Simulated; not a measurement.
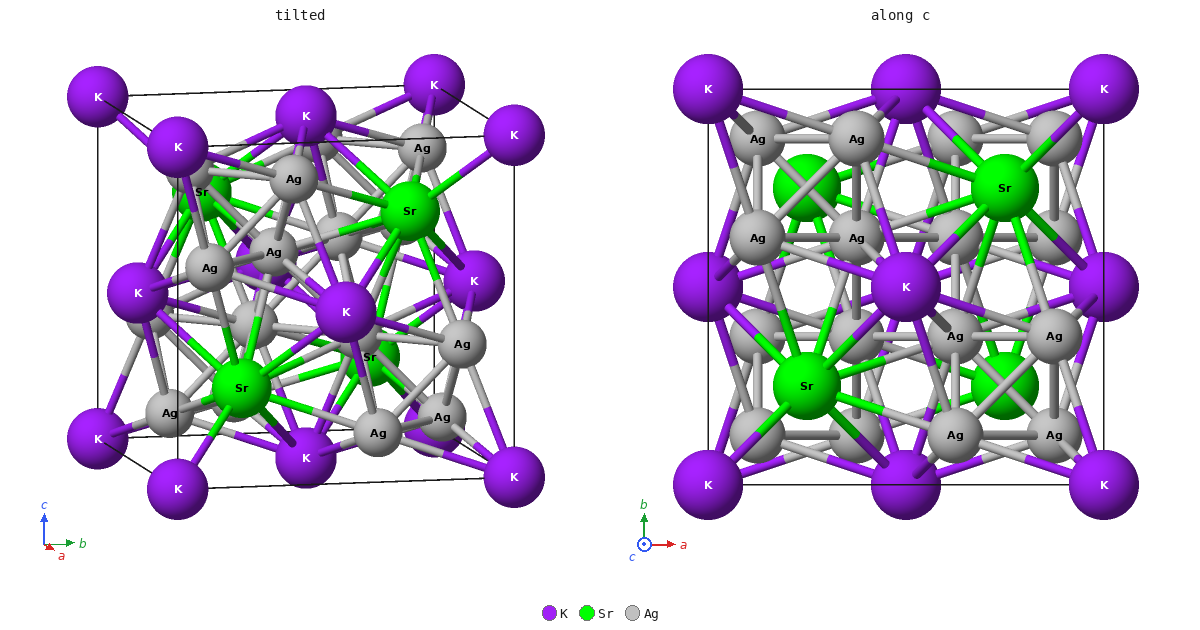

View slightly off an axis and along the c axis, drawn as a ball-and-stick model. The wireframe shows the conventional unit cell. Cell: a = 8.43 Å, b = 8.43 Å, c = 8.43 Å, α = 90.00°, β = 90.00°, γ = 90.00°.

Starting structure: a structure type filled with these elements by a generator (whether the compound takes this form wasn't checked). Earlier steps of the study may have refined or changed the cell and positions. It went into a calculation with the program.

**What structure is drawn here?**

Composition: KSrAg$_{4}$. The structure has F-43m (No. 216) symmetry and a face-centred cubic lattice. It has 24 atoms to the cell (4 K, 4 Sr, 16 Ag). Around each K lie twelve Ag and four Sr (about 3.5 Å to Ag, 3.6 Å to Sr). Every Sr atom has twelve Ag and four K (about 3.5 Å to Ag, 3.6 Å to K) as neighbours. Around each Ag lie six Ag, three K and three Sr (about 3.0 Å to Ag, 3.5 Å to K, 3.5 Å to Sr). The bonds build a three-dimensional framework.

Computational set-up: DFT PBE, scalar-relativistic, plane waves, PAW, plane waves up to 420 eV, k-points about 0.16 Å⁻¹ apart, Gaussian smearing of 0.1 eV, no spin polarisation.

**What is the band gap, if any?**

A metal: bands cross the Fermi level.

**How charged are the atoms, by the Bader scheme?**

K +0.65 e; Sr +1.31 e; Ag -0.49 e.

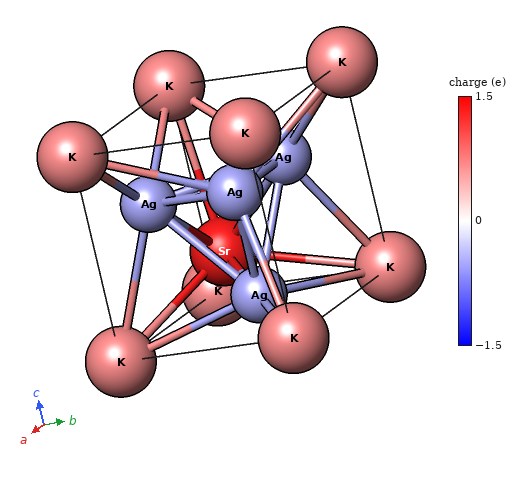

The atoms coloured by those charges. The run's cell of 6 atoms is drawn, so axes and origin can differ from the first picture.

**Has the structure come to rest?**

Yes. All forces vanish to within 0.01 eV/Å. The pressure is 0.0 GPa, close to zero.

Run time: the PBE single point behind this (6 atoms in its input) needed 65 s of wall time on one thread of Intel Xeon 6975P-C (Granite Rapids), with a peak memory of 0.75 GiB. Command: `dft run input.yaml --threads 1 --pin off --max-ram 2560MiB --backend cpu --events-out ev --progress --plain --runs-dir out`. The host was shared, so the time is rough. The program was a development build.
